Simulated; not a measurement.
# Density of states and valence spectrum of MoS₂

MoS₂ in the trigonal space group R3m, a = 3.160 Å and c = 18.450 Å. Computed with PBEsol (a plane-wave cutoff of 420 eV and 10 × 10 × 10 k-points); the density of states was taken on 18 × 18 × 18 k-points. Each shell's density of states is weighted with its atomic cross section and its angular factor (unpolarised light, analyser at 60°) and broadened (Gaussian of 0.45 eV, Lorentzian of 0.2 eV growing by 0.05 eV per eV of depth).

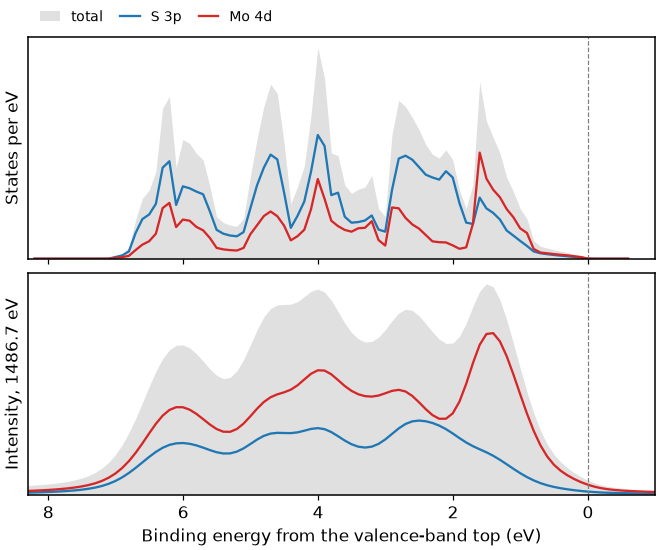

Of the filled states in the plot 60 % are S 3p, but they give 32 % of the intensity that these states yield at 1486.7 eV, since their cross section per electron is small. In the plot the spectrum peaks at 1.5 eV (Mo 4d, 76 %), 2.7 eV (Mo 4d, 55 %), 4.0 eV (Mo 4d, 60 %) and 6.0 eV (Mo 4d, 58 %). Another strong line lies outside the plot: S 3s at 13.1 eV.

The levels are Kohn–Sham ones, so measured peaks can lie elsewhere, and satellites and background are missing.

Run time: 36 s on 2 threads of Arm Neoverse V1, shared host (SCF, bands and DOS, PBEsol, MoS2, 3 atoms, k-mesh 10×10×10, cutoff 420 eV, dense mesh 18×18×18).
